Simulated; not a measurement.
**Run report: CaCo₂Si₂, single-point calculation**

The run: single-point calculation of CaCo₂Si₂ (I4/mmm, 5 atoms in the cell). Method and program: DFT PBEsol, scalar-relativistic, plane waves, PAW, no spin polarisation.

The structure derives from a Materials Project entry. Figures and captions count atoms from 1; the log counts them from 0 in places.

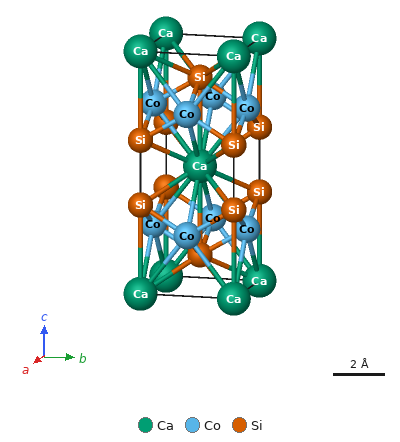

*The structure (ball-and-stick view of the cell 2 times as large as that of the calculation, set on its symmetry axes, seen slightly off an axis). An atom can appear more than once, as a periodic image.*

**Input**
```yaml
crystal:
  lattice:
    - [0.0, -3.87006006, 0.0]
    - [3.87006006, 0.0, 0.0]
    - [-1.93503003, 1.93503003, 4.93824826]
  atoms:
    - { symbol: Ca, position: [0.0, 0.0, 0.0] }
    - { symbol: Co, position: [0.25, 0.75, 0.5] }
    - { symbol: Co, position: [0.75, 0.25, 0.5] }
    - { symbol: Si, position: [0.63375456, 0.63375456, 0.26750912] }
    - { symbol: Si, position: [0.36624544, 0.36624544, 0.73249088] }
basis:
  ecutwfc: 420
  fft_grid_basis: typed
kpoints:
  mp_grid: { grid: [10, 10, 10] }
hamiltonian:
  xc: pbesol
  pseudopotentials: { kind: paw }
scf:
  occupations: { method: gaussian, width: 0.05 }
output:
  forces: true
  stress: true
  eigenvalues: true
  bader: true
  write_density: true
  volumetric_format: npy
```

Launch command:
```bash
dft run input.yaml --threads 2 --pin off --max-ram 4096MiB --backend cpu --events-out ev --progress --plain --runs-dir out
```

**Log**
```
Engine: dft, aarch64-unknown-linux-gnu
Pseudopotentials: kind: paw
Pseudopotential: Ca, paw, valence charge 10, recommended cutoff 420 eV (normal), Ca.paw
Pseudopotential: Co, paw, valence charge 17, recommended cutoff 420 eV (normal), Co.paw
Pseudopotential: Si, paw, valence charge 4, recommended cutoff 420 eV (normal), Si.paw
Functional definition: PBEsol
  exchange = pbesol_x
  correlation = pbesol_c
Crystal: 5 atoms, lattice volume = 73.962 Å³
Basis set: ecut = 420 eV, 1461 PW (Γ), exchange–correlation on 54×54×80 points (8 copies of the dense FFT grid, shifted against one another)
Bands: 32, of which v1, the nominal top of the filled ones, is band 26 counted from 1 (25 counted from 0)
Symmetry: 16 space group operations
Space group: I4/mmm (ITA 139), of the structure as read, at distance tolerance 4.2e-5 Å
k-points: 102 of 1000
Non-local potential: Ca, projectors of the file, l = 0: 3, l = 1: 2, l = 2: 2
Non-local potential: Co, projectors of the file, l = 0: 3, l = 1: 2, l = 2: 3, l = 3: 1
Non-local potential: Si, projectors of the file, l = 0: 2, l = 1: 2, l = 2: 2
PAW form: soft (Blöchl's): semilocal exchange-correlation on the pseudo side does not see the compensation charge
PAW frozen core: Ca, regenerated for the run's functional, and the local potential with it (the file was generated under x = pbe(κ = 0.804, μ = 0.2195149727645171), c = pbe(β = 0.06672455060314922))
PAW frozen core: Co, regenerated for the run's functional, and the local potential with it (the file was generated under x = pbe(κ = 0.804, μ = 0.2195149727645171), c = pbe(β = 0.06672455060314922))
PAW frozen core: Si, regenerated for the run's functional, and the local potential with it (the file was generated under x = pbe(κ = 0.804, μ = 0.2195149727645171), c = pbe(β = 0.06672455060314922))
PAW one-centre angular grid: Ca, 110 points (default); XC on 64 Gauss nodes
PAW one-centre angular grid: Co, 590 points (default); XC on 64 Gauss nodes
PAW one-centre angular grid: Si, 110 points (default); XC on 64 Gauss nodes
Initial density: superposition of atomic densities (neutral atoms: chi_scale 0, normalization atom), corrected by the library's trained network
Initial wavefunctions: pseudopotential atomic-orbital guess
Functional: x = pbesol(κ = 0.804, μ = 0.12345679012345678), c = pbesol(β = 0.046)
SCF iter   1: F=—  HF=-13226.103933 eV  |F-HF|=—  |Δ(HF+E_count)|=         —  Δρ=1.52e-2  dr2=1.13e-1  ethr=1.77e-3  ⟨swp⟩=7.4  Hψ=15125  notcnv=0
preconditioner: auto → Kerker (q_TF=auto, 2.573 Å⁻¹)  [metal: Δε(μ)=0.034 eV  Ē_g=8.942 eV  σ=0.050 eV  W_gap=0.36  n_scr=24 (ndim 8)  ℏωp=25.2 eV  f_vac=0.000  D(μ)=1.68/eV (n_scr^D=10)]
SCF iter   2: F=—  HF=-13226.091286 eV  |F-HF|=—  |Δ(HF+E_count)|=   1.26e-2  Δρ=6.12e-3  dr2=2.57e-2  ethr=2.17e-4  ⟨swp⟩=2.0  Hψ=4528  notcnv=0  defer=149
SCF iter   3: F=—  HF=-13226.088833 eV  |F-HF|=—  |Δ(HF+E_count)|=   2.45e-3  Δρ=1.02e-3  dr2=8.86e-4  ethr=4.94e-5  ⟨swp⟩=2.0  Hψ=4127  notcnv=0  defer=149
SCF iter   4: F=—  HF=-13226.088659 eV  |F-HF|=—  |Δ(HF+E_count)|=   1.74e-4  Δρ=4.35e-4  dr2=4.07e-4  ethr=1.70e-6  ⟨swp⟩=2.0  Hψ=4325  notcnv=0  defer=149
SCF iter   5: F=—  HF=-13226.088591 eV  |F-HF|=—  |Δ(HF+E_count)|=   6.77e-5  Δρ=2.66e-4  dr2=4.26e-5  ethr=7.83e-7  ⟨swp⟩=2.0  Hψ=4142  notcnv=0  defer=149
SCF iter   6: F=—  HF=-13226.088578 eV  |F-HF|=—  |Δ(HF+E_count)|=   1.35e-5  Δρ=3.39e-5  dr2=1.38e-6  ethr=8.20e-8  ⟨swp⟩=2.0  Hψ=4215  notcnv=0  defer=149
SCF iter   7: F=—  HF=-13226.088577 eV  |F-HF|=—  |Δ(HF+E_count)|=   2.29e-7  Δρ=4.21e-5  dr2=1.20e-6  ethr=2.65e-9  ⟨swp⟩=2.5  Hψ=5707  notcnv=0  defer=149
SCF iter   8: F=-13226.088577 eV  HF=-13226.088577 eV  |F-HF|=4.50e-9  |Δ(HF+E_count)|=   1.34e-7  Δρ=4.97e-6  dr2=1.30e-8  ethr=1.92e-10  ⟨swp⟩=8.0  Hψ=15024  notcnv=0
SCF 1 converged in 8 iterations: F = -13226.088577 eV  dr2 = 1.30e-8
  greatest PAW one-centre occupation: 1.000 electrons in one spin orbital (limit 2), on the Co atom at site 2 (counted from 0), in its partial waves of l = 1
SCF converged after 8 iterations
Free energy (F): -13226.088577 eV
Harris-Foulkes:  -13226.088577 eV  (|F-HF|=4.50e-9)
Internal energy: -13226.086448 eV  (E = F + TS)
E sigma→0 (E₀):  -13226.087513 eV
Entropy (-TS):   -0.002129 eV (-0.426 meV/atom)
Fermi energy:    12.101636 eV
--- Per-component energies (eV) ---
  E_band       = -738.408188
  E_kinetic    = 1279.825779
  E_local      = -8991.497492  (includes V_loc(G=0)·N_el)
  E_nonlocal   = 1028.977793
  E_hartree    = 3836.549266
  E_xc         = -565.677074
  E_vxc        = -679.574461  (∫ρ·V_xc dr)
  E_paw        = -4802.286916  (= ΣΔE_a)
  E_vpaw       = -1049.232008  (= ΣTr[D̂ρ^β])
  E_aug_tail   = 0.000112  (compensation charges beyond the density's cutoff)
  E_ewald      = -5012.536670
  E_core_change = 0.558754  (= ΣΔE_core)
  E_smearing   = -0.002129  (= −TS)
  E_closure    = 0.000000  (closes the sum)
  Σ components = -13226.088577   (vs F -13226.088577, Δ=0.00e0)
--- Forces (eV/Å), atoms counted from 1 ---
  atom   1  Ca    -0.00000000     0.00000000     0.00000000
  atom   2  Co     0.00000000    -0.00000000     0.00000000
  atom   3  Co    -0.00000000    -0.00000000    -0.00000000
  atom   4  Si    -0.00000000     0.00000000    -0.13379798
  atom   5  Si     0.00000000     0.00000000     0.13379798
  max |Σ_I F_I| component: 2.78e-17 eV/Å
--- Stress (GPa, compression-positive) ---
       -2.266092       0.000000       0.000000
        0.000000      -2.266092       0.000000
        0.000000       0.000000      -1.665061
  P = ⅓ Tr σ = -2.0657 GPa (-20.657 kbar)
--- Band table (eV; the first three rows and the last of 102) ---
  k-point 0: bands = ["-82.3999", "-82.3891", "-45.9412", "-45.9412", "-45.8804", "-45.8804", "-45.6972", "-45.6844", "-27.7166", "-8.8817", "-8.8817", "-8.8491", "1.3592", "5.3809", "6.8306", "8.9903", "8.9903", "9.1682", "9.3004", "10.2423", "10.2423", "10.9247", "11.2278", "11.2994", "11.7413", "11.7413", "11.9566", "13.0031", "14.9079", "14.9079", "16.5361", "16.7749"]
  k-point 1: bands = ["-82.3999", "-82.3891", "-45.9412", "-45.9412", "-45.8804", "-45.8804", "-45.6972", "-45.6844", "-27.7166", "-8.8817", "-8.8817", "-8.8506", "1.4180", "5.1109", "7.0266", "8.9945", "8.9945", "9.1703", "9.3132", "10.2194", "10.2194", "10.8494", "11.3035", "11.3209", "11.7524", "11.7524", "11.9566", "13.1053", "14.9973", "14.9973", "16.5230", "16.8411"]
  k-point 2: bands = ["-82.3999", "-82.3891", "-45.9412", "-45.9412", "-45.8804", "-45.8804", "-45.6972", "-45.6844", "-27.7165", "-8.8817", "-8.8817", "-8.8546", "1.5908", "4.5637", "7.3318", "9.0064", "9.0064", "9.1758", "9.3691", "10.1594", "10.1594", "10.6825", "11.3091", "11.6092", "11.7834", "11.7834", "11.9566", "13.3450", "15.2456", "15.2456", "16.4887", "16.9129"]
  k-point 101: bands = ["-82.3944", "-82.3944", "-45.9484", "-45.9484", "-45.8748", "-45.8748", "-45.6905", "-45.6905", "-27.7025", "-8.9858", "-8.9847", "-8.8211", "3.7155", "5.3739", "7.0068", "7.0467", "9.3217", "9.5255", "9.5474", "9.6820", "10.0073", "10.1251", "10.1901", "11.1120", "11.1287", "11.1337", "11.2644", "12.4450", "12.4807", "14.8496", "17.3039", "17.6850"]
--- Bader charges: 5 sites ---
  site symbol  charge [e]  shift [e]
     0     Ca      1.3032     0.0000
     1     Co     -0.6035     0.0032
     2     Co     -0.6035     0.0032
     3     Si     -0.0481     0.0032
     4     Si     -0.0481     0.0032
  estimated error of the sums over rays = 6.0e-4 e
```

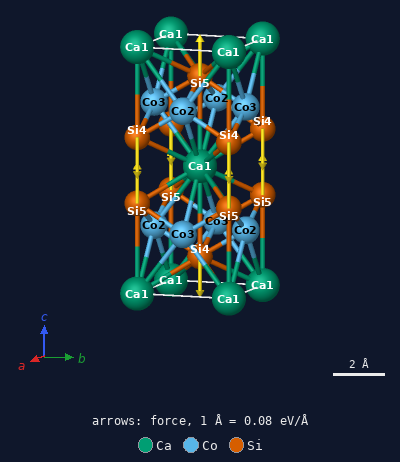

*Forces on the atoms as yellow arrows (ball-and-stick view of the cell 2 times as large as that of the calculation, set on its symmetry axes, seen slightly off an axis; atoms are numbered from 1 in the order of the input).*

The largest act on Si4, Si5 (0.13 eV/Å). The geometry is not a stationary point of this energy.

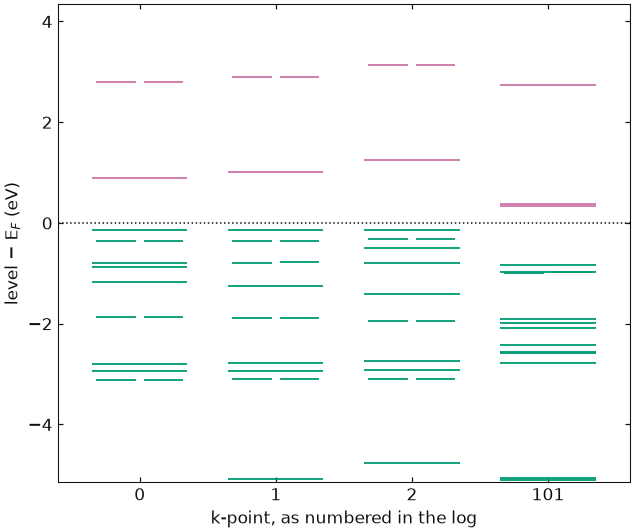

*Kohn–Sham levels near the Fermi level (dotted) at the few k-points that the log prints; levels within 0.02 eV of each other stand side by side.*

The system is metallic on the full mesh.

**Results in brief**

| quantity | value |
| --- | --- |
| outcome | converged |
| space group (tolerance 0.01 Å) | I4/mmm (139) |
| electrons treated | 52 |
| free energy | −13226.0886 eV |
| Fermi energy | 12.102 eV |
| gap on the k-point mesh | none (metallic) |
| pressure | −2.07 GPa |
| largest force (length of the vector) | 0.134 eV/Å |
| hardware | 2 threads of Arm Neoverse N1, 98 GiB of memory available, shared host |
| wall time | 52 s (CPU time 1.7 min) |
| peak memory | 0.47 GiB |

The run has no spin polarisation, so a magnetic state may lie lower.
